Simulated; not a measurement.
# BaCeO3 (Pm-3m): following an unstable mode

Which phase does BaCeO3 (Pm-3m) fall into along its unstable mode, and how much energy does it gain?

Method: DFT PBEsol+U, scalar-relativistic, plane waves, PAW.

The database entry behind the starting cell is an old determination (1934), so it need not match the best structure at ambient conditions.

## Step 1: The structure

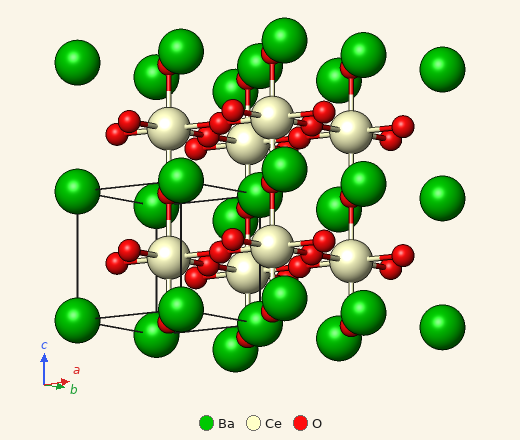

Start, viewed from a free direction; barium green, cerium light yellow, oxygen red. 2×2×2 cells are drawn. Some periodic images of atoms are drawn too.

## Step 2: The dispersion

The cell comes from relaxations at this level that are not shown. Stability and thermal properties need the whole zone. Linear response on a 4×4×4 q mesh gives force constants as far as a supercell of that size would, and the tensors from the zone-centre run are typed in so that the long-range dipole term is interpolated apart.

Contents of input.yaml:

```yaml
crystal:
  lattice:
    - [4.4276656135, 0.0, 0.0]
    - [0.0, 4.4276656135, 0.0]
    - [0.0, 0.0, 4.4276656135]
  atoms:
    - { symbol: Ba, position: [0.0, 0.0, 0.0] }
    - { symbol: Ce, position: [0.5, 0.5, 0.5] }
    - { symbol: O, position: [0.5, 0.5, 0.0] }
    - { symbol: O, position: [0.0, 0.5, 0.5] }
    - { symbol: O, position: [0.5, 0.0, 0.5] }
kpoints:
  mp_grid: { grid: [4, 4, 4] }
hamiltonian:
  xc: pbesol
  hubbard: { sites: [{ species: Ce, l: f, u_eff: 5.0 }] }
scf:
  occupations: { method: fixed }
  convergence: { dr2_threshold: 1.0e-10 }
output:
  eigenvalues: true
phonons:
  method: dfpt
  qmesh: [4, 4, 4]
  temperatures: { t_max: 1000, t_step: 50 }
  qpath:
    path:
      - [[0.0, 0.0, 0.0], [0.0, 0.5, 0.0], [0.5, 0.5, 0.0], [0.0, 0.0, 0.0], [0.5, 0.5, 0.5], [0.0, 0.5, 0.0]]
      - [[0.5, 0.5, 0.5], [0.5, 0.5, 0.0]]
    npoints: 10
  non_analytic_term:
    high_frequency_dielectric_tensor: [[5.0217, 0.0, 0.0], [0.0, 5.0217, 0.0], [0.0, 0.0, 5.0217]]
    born_effective_charges:
      - { species: Ba, tensor: [[2.7389, 0.0, 0.0], [0.0, 2.7389, 0.0], [0.0, 0.0, 2.7389]] }
      - { species: Ce, tensor: [[5.6118, 0.0, 0.0], [0.0, 5.6118, 0.0], [0.0, 0.0, 5.6118]] }
      - { species: O, tensor: [[-1.6895, 0.0, 0.0], [0.0, -1.6895, 0.0], [0.0, 0.0, -4.9716]] }
      - { species: O, tensor: [[-4.9716, 0.0, 0.0], [0.0, -1.6895, 0.0], [0.0, 0.0, -1.6895]] }
      - { species: O, tensor: [[-1.6895, 0.0, 0.0], [0.0, -4.9716, 0.0], [0.0, 0.0, -1.6895]] }
    source: "zone-centre run at this cell"
```

The run is started by

```sh
dft run input.yaml --threads 8 --pin off --max-ram 14336MiB --backend cpu --events-out ev --progress --plain --runs-dir out
```

Numbers of over 12 decimals in the logs are rounded to 6 here.

The program printed:

```text
Ba: projections on atomic orbitals take those of the free atom [Kr 4d10] 5s2 5p6 6s2, of charge +0.00 (hamiltonian.pseudopotentials.projection_atoms); the dataset's partial waves leave at most 9.7e-6 of an orbital's norm unspanned inside its sphere
Ce: projections on atomic orbitals take those of the free atom [Kr 4d10] 4f1 5s2 5p6 5d1 6s2, of charge +0.00 (hamiltonian.pseudopotentials.projection_atoms); the dataset's partial waves leave at most 1.4e-5 of an orbital's norm unspanned inside its sphere
O: projections on atomic orbitals take those of the free atom [He] 2s2 2p4, of charge +0.00 (hamiltonian.pseudopotentials.projection_atoms); the dataset's partial waves leave at most 1.9e-8 of an orbital's norm unspanned inside its sphere
Engine: dft, x86_64-unknown-linux-gnu
Pseudopotentials: kind: paw
Pseudopotential: Ba, paw, valence charge 10, recommended cutoff 420 eV (normal), Ba.paw
Pseudopotential: Ce, paw, valence charge 12, recommended cutoff 420 eV (normal), Ce.paw
Pseudopotential: O, paw, valence charge 6, recommended cutoff 420 eV (normal), O.paw
Functional definition: PBEsol
  exchange = pbesol_x
  correlation = pbesol_c
Crystal: 5 atoms, lattice volume = 86.801 Å³
Basis set: ecut = 420 eV, 1743 PW (Γ), exchange–correlation on 60×60×60 points (8 copies of the dense FFT grid, shifted against one another)
Bands: 25, of which v1, the nominal top of the filled ones, is band 20 counted from 1 (19 counted from 0)
Symmetry: 48 space group operations
k-points: 10 of 64
Non-local potential: Ba, projectors of the file, l = 0: 3, l = 1: 2, l = 2: 2, l = 3: 2
Non-local potential: Ce, projectors of the file, l = 0: 3, l = 1: 2, l = 2: 2, l = 3: 3
Non-local potential: O, projectors of the file, l = 0: 2, l = 1: 2, l = 2: 1
PAW form: soft (Blöchl's): semilocal exchange-correlation on the pseudo side does not see the compensation charge
PAW frozen core: Ba, regenerated for the run's functional, and the local potential with it (the file was generated under x = pbe(κ = 0.804, μ = 0.219515), c = pbe(β = 0.066725))
PAW frozen core: Ce, regenerated for the run's functional, and the local potential with it (the file was generated under x = pbe(κ = 0.804, μ = 0.219515), c = pbe(β = 0.066725))
PAW frozen core: O, regenerated for the run's functional, and the local potential with it (the file was generated under x = pbe(κ = 0.804, μ = 0.219515), c = pbe(β = 0.066725))
PAW one-centre angular grid: Ba, 194 points (default); XC on 64 Gauss nodes
PAW one-centre angular grid: Ce, 590 points (default); XC on 64 Gauss nodes
PAW one-centre angular grid: O, 110 points (default); XC on 64 Gauss nodes
Initial density: superposition of atomic densities (chi_scale 0.1, normalization cell, long waves of neutral atoms under a Hubbard term (reshape's long-wave potential 0.00 eV rms, cloud 2.81 Å wide))
Initial wavefunctions: pseudopotential atomic-orbital guess
Functional: x = pbesol(κ = 0.804, μ = 0.123457), c = pbesol(β = 0.046)
SCF iter   1: F=—  HF=-14039.726533 eV  |F-HF|=—  |Δ(HF+E_count)|=         —  Δρ=1.43e-1  dr2=8.71e0  ethr=3.10e-3  ⟨swp⟩=5.4  Hψ=1205  notcnv=0  defer=22
preconditioner: auto → Resta (q_TF=auto, 2.398 Å⁻¹)  ε∞=4.3  [insulator: Δε(μ)=2.940 eV  Ē_g=13.250 eV  n_scr=18 (ndim 8)  ℏωp=23.9 eV  f_vac=0.001  ε∞_Penn≈4.3]
SCF iter   2: F=—  HF=-14036.355463 eV  |F-HF|=—  |Δ(HF+E_count)|=    3.37e0  Δρ=6.28e-2  dr2=1.16e0  ethr=3.10e-3  ⟨swp⟩=7.0  Hψ=863  notcnv=0  defer=21
SCF iter   3: F=—  HF=-14036.055088 eV  |F-HF|=—  |Δ(HF+E_count)|=   3.00e-1  Δρ=1.80e-2  dr2=2.30e-1  ethr=2.90e-3  ⟨swp⟩=5.2  Hψ=739  notcnv=0  defer=23
SCF iter   4: F=—  HF=-14036.047172 eV  |F-HF|=—  |Δ(HF+E_count)|=   7.92e-3  Δρ=9.43e-3  dr2=4.83e-2  ethr=5.76e-4  ⟨swp⟩=6.1  Hψ=654  notcnv=0  defer=31
SCF iter   5: F=—  HF=-14036.053018 eV  |F-HF|=—  |Δ(HF+E_count)|=   5.85e-3  Δρ=6.86e-3  dr2=4.21e-2  ethr=1.21e-4  ⟨swp⟩=6.3  Hψ=652  notcnv=0  defer=30
SCF iter   6: F=—  HF=-14036.047081 eV  |F-HF|=—  |Δ(HF+E_count)|=   5.94e-3  Δρ=3.10e-3  dr2=1.02e-2  ethr=1.05e-4  ⟨swp⟩=5.9  Hψ=630  notcnv=0  defer=26
SCF iter   7: F=—  HF=-14036.046717 eV  |F-HF|=—  |Δ(HF+E_count)|=   3.63e-4  Δρ=2.73e-3  dr2=7.48e-3  ethr=2.54e-5  ⟨swp⟩=2.6  Hψ=280  notcnv=0  defer=26
SCF iter   8: F=—  HF=-14036.046036 eV  |F-HF|=—  |Δ(HF+E_count)|=   6.82e-4  Δρ=1.68e-3  dr2=2.71e-3  ethr=1.87e-5  ⟨swp⟩=3.7  Hψ=306  notcnv=0  defer=28
SCF iter   9: F=—  HF=-14036.045551 eV  |F-HF|=—  |Δ(HF+E_count)|=   4.85e-4  Δρ=1.49e-4  dr2=2.41e-5  ethr=6.76e-6  ⟨swp⟩=4.9  Hψ=501  notcnv=0  defer=27
SCF iter  10: F=—  HF=-14036.045552 eV  |F-HF|=—  |Δ(HF+E_count)|=   6.90e-7  Δρ=2.34e-5  dr2=6.73e-7  ethr=6.02e-8  ⟨swp⟩=2.4  Hψ=397  notcnv=0  defer=26
SCF iter  11: F=—  HF=-14036.045550 eV  |F-HF|=—  |Δ(HF+E_count)|=   1.50e-6  Δρ=5.08e-6  dr2=1.02e-8  ethr=1.68e-9  ⟨swp⟩=2.4  Hψ=424  notcnv=0  defer=17
SCF iter  12: F=—  HF=-14036.045550 eV  |F-HF|=—  |Δ(HF+E_count)|=   3.86e-9  Δρ=1.18e-6  dr2=4.01e-10  ethr=2.55e-11  ⟨swp⟩=2.3  Hψ=423  notcnv=0  defer=17
SCF iter  13: F=—  HF=-14036.045550 eV  |F-HF|=—  |Δ(HF+E_count)|=  1.35e-10  Δρ=4.27e-7  dr2=1.59e-10  ethr=1.00e-12  ⟨swp⟩=16.0  Hψ=2220  notcnv=0
SCF iter  14: F=-14036.045550 eV  HF=-14036.045550 eV  |F-HF|=3.64e-12  |Δ(HF+E_count)|=  2.91e-11  Δρ=5.82e-8  dr2=2.42e-12  ethr=1.00e-12  ⟨swp⟩=6.0  Hψ=1173  notcnv=0
SCF 1 converged in 14 iterations: F = -14036.045550 eV  dr2 = 2.42e-12
  greatest PAW one-centre occupation: 0.993 electrons in one spin orbital (limit 2), on the Ce atom at site 1 (counted from 0), in its partial waves of l = 0
NSCF: frozen V_eff on 10 k-points
NSCF: frozen V_eff on 10 k-points
DFPT response loops at q = (0, 0, 0) (fractional): preconditioner auto → none (the input reference at scf.mixing.eps_inf says where Resta's filter doesn't serve); β = 0.50; Anderson in place of MSR1; while a model of the screening serves, it and β = 1 on shorter waves in the place of filter and β
NSCF: frozen V_eff on 48 k-points
DFPT response loops at q = (0, 0, 0.25) (fractional): preconditioner auto → Resta (q_TF=auto, 2.398 Å⁻¹)  ε∞=4.6 (no band partly filled); β = 1.00, the filter's whole step (`scf.mixing.beta` (0.50) is not read by the response loops at its default; to damp them type it under 1.00, their step now; it binds the ground state too); Anderson in place of MSR1; while a model of the screening serves, it and β = 1 on shorter waves in the place of filter and β
NSCF: frozen V_eff on 36 k-points
DFPT response loops at q = (0, 0, -0.5) (fractional): mixed as the last ones told, above
NSCF: frozen V_eff on 60 k-points
DFPT response loops at q = (0, 0.25, 0.25) (fractional): mixed as the last ones told, above
NSCF: frozen V_eff on 72 k-points
DFPT response loops at q = (0, 0.25, -0.5) (fractional): mixed as the last ones told, above
NSCF: frozen V_eff on 36 k-points
DFPT response loops at q = (0, -0.5, -0.5) (fractional): mixed as the last ones told, above
NSCF: frozen V_eff on 40 k-points
DFPT response loops at q = (0.25, 0.25, 0.25) (fractional): mixed as the last ones told, above
NSCF: frozen V_eff on 60 k-points
DFPT response loops at q = (0.25, 0.25, -0.5) (fractional): mixed as the last ones told, above
NSCF: frozen V_eff on 48 k-points
DFPT response loops at q = (0.25, -0.5, -0.5) (fractional): mixed as the last ones told, above
NSCF: frozen V_eff on 20 k-points
DFPT response loops at q = (-0.5, -0.5, -0.5) (fractional): mixed as the last ones told, above
SCF converged after 14 iterations
Free energy (F): -14036.045550 eV
Harris-Foulkes:  -14036.045550 eV  (|F-HF|=3.64e-12)
Internal energy: -14036.045550 eV  (E = F + TS)
E sigma→0 (E₀):  -14036.045550 eV
Fermi energy:    9.150916 eV
--- Per-component energies (eV) ---
  E_band       = -38.022876
  E_kinetic    = 1088.247771
  E_local      = -1745.708561  (includes V_loc(G=0)·N_el)
  E_nonlocal   = 128.598581
  E_hartree    = 633.582087
  E_xc         = -620.145642
  E_vxc        = -679.637451  (∫ρ·V_xc dr)
  E_hubbard    = 1.778013  (on-site DFT+U / exact-exchange correction)
  E_vhub       = 1.609671  (the Hubbard potential's part of the band-sum identity)
  E_paw        = -10972.891353  (= ΣΔE_a)
  E_vpaw       = -98.304321  (= ΣTr[D̂ρ^β])
  E_aug_tail   = 0.007236  (compensation charges beyond the density's cutoff)
  E_ewald      = -2549.997275
  E_core_change = 0.483592  (= ΣΔE_core)
  E_smearing   = -0.000000  (= −TS)
  E_closure    = -0.000000  (closes the sum)
  Σ components = -14036.045550   (vs F -14036.045550, Δ=0.00e0)
--- Band table (eV; the first three rows and the last of 10) ---
  k-point 0: bands = [... 16 lower, 7.9391, 9.1509, 9.1509, 9.1509, 12.4743, 12.6913, 12.6913, 12.6913, ... 1 higher]
  k-point 1: bands = [... 16 lower, 7.7415, 7.8888, 9.1007, 9.1007, 12.4415, 12.5158, 12.5158, 12.5674, ... 1 higher]
  k-point 2: bands = [... 16 lower, 7.5316, 7.5316, 9.0668, 9.0668, 12.3682, 12.4235, 12.4761, 12.4761, ... 1 higher]
  k-point 9: bands = [... 16 lower, 7.1296, 8.7916, 8.7916, 8.7916, 12.0321, 12.0321, 12.0321, 12.3858, ... 1 higher]
Occupation matrices written to <dir>
--- Phonons (Γ-DFPT): 4 representative perturbations + reference (Σ response iterations 33) ---
  ASR residual: 6.925e-5 → 0.000e0 eV/Å²; symmetrization residual: 7.265e-8 eV/Å²
  ASR residual per site (eV/Å²): 1.69e-5 5.93e-5 6.92e-5 6.92e-5 6.92e-5
  Γ frequencies (cm⁻¹): -90.85 -90.85 -90.85 0.00 0.00 0.00 34.33 34.33 34.33 161.13 161.13 161.13 459.01 459.01 459.01
--- Phonons (arbitrary-q DFPT): 10 irreducible q on the 4×4×4 mesh ---
  q = [0.0000, 0.0000, 0.0000] (star 1, of the zone-centre solve; hermiticity 1.27e-8, symmetrization 1.42e-12): -90.85 -90.85 -90.85 -0.00 0.00 0.00 34.33 34.33 34.33 161.13 161.13 161.13 459.01 459.01 459.01
  q = [0.0000, 0.0000, 0.2500] (star 6, 9 solved perturbations in 168 linear systems a pass and spin channel, the states on 24 of 64 k-point pairs; hermiticity 4.53e-9, symmetrization 4.38e-13): -71.72 -71.72 25.23 25.23 78.04 79.57 91.24 91.24 123.25 156.82 156.82 270.30 458.15 458.15 653.27
  q = [0.0000, 0.0000, -0.5000] (star 3, 9 solved perturbations in 126 linear systems a pass and spin channel, the states on 18 of 64 k-point pairs; hermiticity 1.87e-9, symmetrization 5.55e-13): -44.14 -44.14 24.64 24.64 94.42 105.62 134.44 134.44 143.88 143.88 153.61 307.33 457.12 457.12 664.41
  q = [0.0000, 0.2500, 0.2500] (star 12, 9 solved perturbations in 216 linear systems a pass and spin channel, the states on 30 of 64 k-point pairs; hermiticity 9.45e-9, symmetrization 1.52e-13): -110.59 -67.07 -49.33 43.88 70.60 89.63 107.17 116.03 154.04 176.68 209.94 282.25 442.85 457.19 679.90
  q = [0.0000, 0.2500, -0.5000] (star 12, 15 solved perturbations in 288 linear systems a pass and spin channel, the states on 36 of 64 k-point pairs; hermiticity 1.15e-8, symmetrization 6.76e-14): -123.12 -52.36 -49.40 -10.36 82.65 102.13 130.40 138.35 144.15 208.82 227.31 303.31 437.50 456.08 695.96
  q = [0.0000, -0.5000, -0.5000] (star 3, 9 solved perturbations in 126 linear systems a pass and spin channel, the states on 18 of 64 k-point pairs; hermiticity 2.94e-9, symmetrization 2.44e-13): -160.17 -80.03 -80.03 40.84 109.17 124.86 124.86 144.58 144.58 255.12 255.12 299.26 426.88 454.89 718.20
  q = [0.2500, 0.2500, 0.2500] (star 8, 4 solved perturbations in 116 linear systems a pass and spin channel, the states on 20 of 64 k-point pairs; hermiticity 1.01e-8, symmetrization 4.24e-13): -114.52 -103.95 -103.95 -17.65 -17.65 53.63 163.93 171.46 171.46 217.43 217.43 282.49 440.58 440.58 701.86
  q = [0.2500, 0.2500, -0.5000] (star 12, 9 solved perturbations in 216 linear systems a pass and spin channel, the states on 30 of 64 k-point pairs; hermiticity 1.03e-8, symmetrization 6.64e-14): -133.57 -118.46 -101.73 -32.12 -27.42 46.49 164.31 182.74 214.90 228.94 231.70 293.46 432.99 438.24 717.66
  q = [0.2500, -0.5000, -0.5000] (star 6, 9 solved perturbations in 168 linear systems a pass and spin channel, the states on 24 of 64 k-point pairs; hermiticity 5.01e-9, symmetrization 2.02e-13): -166.66 -130.78 -130.78 -27.37 -27.37 26.41 179.57 213.09 213.09 257.51 257.51 282.56 423.32 433.60 734.74
  q = [-0.5000, -0.5000, -0.5000] (star 1, 4 solved perturbations in 53 linear systems a pass and spin channel, the states on 10 of 64 k-point pairs; hermiticity 1.83e-9, symmetrization 4.08e-13): -173.09 -173.09 -173.09 -31.95 -31.95 -31.95 229.75 229.75 229.75 264.86 264.86 264.86 419.67 419.67 748.79
  sum rule: each row above includes the acoustic sum rule's correction from the zone centre's row sums; it moved no ω² by more than (1.08 cm⁻¹)²
  mesh force constants: q→R imaginary residual 1.40e-18; ASR residual 6.925e-5 → 0.000e0 eV/Å²; symmetrization residual 2.487e-14 eV/Å²
  interpolated dispersion: 63 rows × 15 modes
  density of states and harmonic sums: on the 16×16×16 q-mesh, interpolated from the force constants of a 4×4×4 supercell (with the dipole–dipole term of supplied tensors)
  largest difference from the sums on the solved wave vectors: F 1.10e-1 eV, S 1.39e-4 and C_V 3.26e-5 eV/K
  zero-point energy: 0.178826 eV/cell   skipped modes (ω ≤ 0): 593, of them read as no rigid motion or as one in doubt: 590 (3.618e0 modes/cell left out, lowest -173.09 cm⁻¹)   left out of the sums: 2.41e-1 of the cell's modes: C_V's classical limit lies that fraction below 3 k_B per atom; for a crystal, a wire or a layer, F and S can be off by more, and a phonons.interpolated_qmesh denser along its periods is the remedy for the sampling
```

Wall time 2.4 min (8 threads of AMD EPYC 7R43, shared host); peak memory 2 GiB.

A gap read on the k-mesh alone can miss the band edges.

This step gave:

- gap on the k-mesh: 2.881 eV
- volume per atom: 17.36 Å³
- sum-rule residual before enforcement: 6.92e-5 eV/Å²
- lowest frequency on the path: -173.1 cm⁻¹
- point group: m-3m
- highest frequency on the path or at a solved wavevector: 748.8 cm⁻¹
- highest optical mode at the zone centre (no LO-TO term): 459.0 cm⁻¹
- lowest optical zone-centre mode: -90.85 cm⁻¹
- lowest mode on the q mesh (acoustic modes at Γ apart): -173.1 cm⁻¹

Frequencies (cm⁻¹) solved at each irreducible wavevector; negative means imaginary. Frequencies by wavevector, by row:

| q in reciprocal lattice units | star | mode 1 | mode 2 | mode 3 | mode 4 | mode 13 | mode 14 | mode 15 |
| --- | --- | --- | --- | --- | --- | --- | --- | --- |
| 0 0 0 | 1 | -90.8 | -90.8 | -90.8 | 0 | 459 | 459 | 459 |
| 0 0 0.25 | 6 | -71.7 | -71.7 | 25.2 | 25.2 | 458.1 | 458.1 | 653.3 |
| 0 0 -0.5 | 3 | -44.1 | -44.1 | 24.6 | 24.6 | 457.1 | 457.1 | 664.4 |
| 0 0.25 0.25 | 12 | -110.6 | -67.1 | -49.3 | 43.9 | 442.9 | 457.2 | 679.9 |
| 0 0.25 -0.5 | 12 | -123.1 | -52.4 | -49.4 | -10.4 | 437.5 | 456.1 | 696 |
| 0 -0.5 -0.5 | 3 | -160.2 | -80 | -80 | 40.8 | 426.9 | 454.9 | 718.2 |
| 0.25 0.25 0.25 | 8 | -114.5 | -104 | -104 | -17.6 | 440.6 | 440.6 | 701.9 |
| 0.25 0.25 -0.5 | 12 | -133.6 | -118.5 | -101.7 | -32.1 | 433 | 438.2 | 717.7 |
| 0.25 -0.5 -0.5 | 6 | -166.7 | -130.8 | -130.8 | -27.4 | 423.3 | 433.6 | 734.7 |
| -0.5 -0.5 -0.5 | 1 | -173.1 | -173.1 | -173.1 | -31.9 | 419.7 | 419.7 | 748.8 |

Interpolated from a 4×4×4 q mesh, with the LO-TO term (at Γ the limit along the path; where Γ stands inside the path, tables give the limit on arrival). The phonon branches at the labelled points (cm⁻¹):

| point | branch 1 | branch 2 | branch 3 | branch 4 | branch 12 | branch 13 | branch 14 | branch 15 |
| --- | --- | --- | --- | --- | --- | --- | --- | --- |
| Γ | -91 | -91 | 0 | 0 | 229 | 459 | 459 | 644 |
| X | -44 | -44 | 25 | 25 | 307 | 457 | 457 | 664 |
| M | -160 | -80 | -80 | 41 | 299 | 427 | 455 | 718 |
| Γ | -91 | -91 | 0 | 0 | 229 | 459 | 459 | 644 |
| R | -173 | -173 | -173 | -32 | 265 | 420 | 420 | 749 |
| X | -44 | -44 | 25 | 25 | 307 | 457 | 457 | 664 |
| jump to R | -173 | -173 | -173 | -32 | 265 | 420 | 420 | 749 |
| M | -160 | -80 | -80 | 41 | 299 | 427 | 455 | 718 |

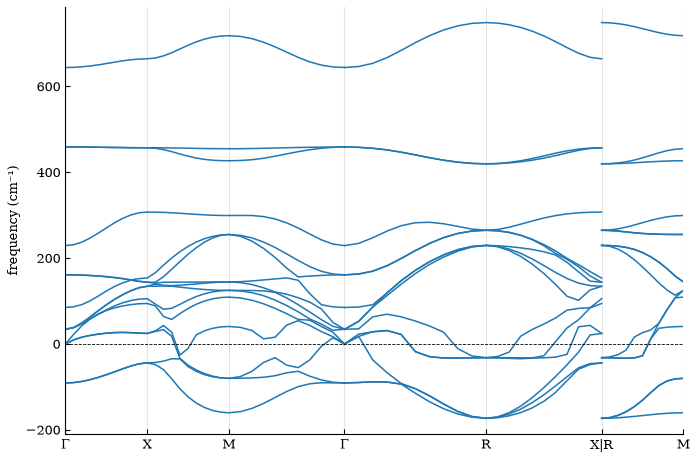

Phonon branches along the path.

Symmetry leaves 10 wavevectors to solve. The lowest mode among them, the acoustic zeros apart, lies at q = (-0.5, -0.5, -0.5) and is imaginary, 173.1i cm⁻¹, so the energy falls along it.

## Step 3: The mode frozen in, largest atomic shift 0 Å

The mode followed lies at q = (-0.5, -0.5, -0.5) with frequency 173.1i cm⁻¹ and is 3-fold degenerate, the softest among the wavevectors solved. At small amplitude the distorted cell has space group no. 74 by a symmetry search on the positions. The undistorted cell that holds it gives the zero of energy on the same k mesh.

System of this step: BaCeO3. Symmetry: Pm-3m, No. 221, cubic system. The conventional cell has a = 4.428 Å, b = 4.428 Å, c = 4.428 Å, α = 90.00°, β = 90.00°, γ = 90.00°. Ba has 12 O at 3.13 Å nearest. Ce has 6 O at 2.21 Å nearest. Nearest to O lie 2 Ce at 2.21 Å and 4 Ba at 3.13 Å. Farther neighbours and most contacts between anions are not listed.

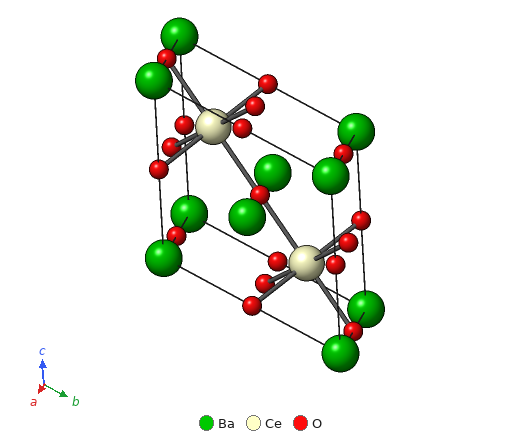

The cell of this step (barium green, cerium light yellow, oxygen red). Some periodic images of atoms are drawn too.

Contents of input.yaml:

```yaml
crystal:
  lattice:
    - [4.4276656135, 4.4276656135, 0.0]
    - [4.4276656135, 0.0, 4.4276656135]
    - [4.4276656135, 0.0, -4.4276656135]
  atoms:
    - { symbol: Ba, position: [0.0, 0.0, 0.0] }
    - { symbol: Ba, position: [0.0, 0.5, 0.5] }
    - { symbol: Ce, position: [0.5, 0.25, 0.75] }
    - { symbol: Ce, position: [0.5, 0.75, 0.25] }
    - { symbol: O, position: [0.5, 0.0, 0.0] }
    - { symbol: O, position: [0.5, 0.5, 0.5] }
    - { symbol: O, position: [0.5, 0.0, 0.5] }
    - { symbol: O, position: [0.5, 0.5, 0.0] }
    - { symbol: O, position: [0.0, 0.5, 0.0] }
    - { symbol: O, position: [0.0, 0.0, 0.5] }
kpoints:
  mp_grid: { grid: [4, 4, 4] }
hamiltonian:
  xc: pbesol
  hubbard: { sites: [{ species: Ce, l: f, u_eff: 5.0 }] }
scf:
  occupations: { method: gaussian, width: 0.02 }
output:
  forces: true
  stress: true
  eigenvalues: true
```

The program printed:

```text
[...]
band count auto-derived: 59, from the close of a first SCF at 50 (N_el = 80.0; filled up to band 40; 50 by the electrons, moments and atoms)
[...]
Crystal: 10 atoms, lattice volume = 173.602 Å³
Basis set: ecut = 420 eV, 3383 PW (Γ), exchange–correlation on 90×90×90 points (8 copies of the dense FFT grid, shifted against one another)
[...]
k-point 0: bands = [... 36 lower, 8.7921, 9.1499, 9.1499, 9.1499, 12.0240, 12.0240, 12.0240, 12.3757, ... 15 higher]
  k-point 1: bands = [... 36 lower, 8.6329, 8.6717, 8.6717, 8.8486, 12.1506, 12.1506, 12.1613, 12.4008, ... 15 higher]
  k-point 2: bands = [... 36 lower, 8.2011, 8.2011, 8.2828, 8.2828, 12.3700, 12.3700, 12.3700, 12.3700, ... 15 higher]
  k-point 7: bands = [... 36 lower, 8.4185, 8.4185, 9.0543, 9.0543, 12.2781, 12.2781, 12.3402, 12.3402, ... 15 higher]
Occupation matrices written to <dir>
[key lines of the parts left out:]
SCF converged after 14 iterations (11 of them on 50 bands)
Free energy (F): -28072.083978 eV
Fermi energy:    10.586981 eV
P = ⅓ Tr σ = 0.0169 GPa (0.169 kbar)
```

Run time: 2.9 s. Hardware: 8 threads; peak memory 0.8 GiB.

Numbers from this step:

| Property | Result |
| --- | --- |
| pressure | 0.01686 GPa |
| gap on the k-mesh | 2.874 eV |
| energy from the undistorted cell | 0 meV/atom |

At this level the gap is 2.87 eV on the k-mesh of the self-consistent run, which can miss the band edges.

[end of part 1 of 3]

[Logs are printed without paths, hosts, clocks, repeated set-up lines and the standing remarks that a program may print on its own settings, such as how far it seeks lower states.]

[Hosts, paths, dates, database ids (printed as entryN), source tags and the programs' standing remarks are cut or masked in the printed files.]
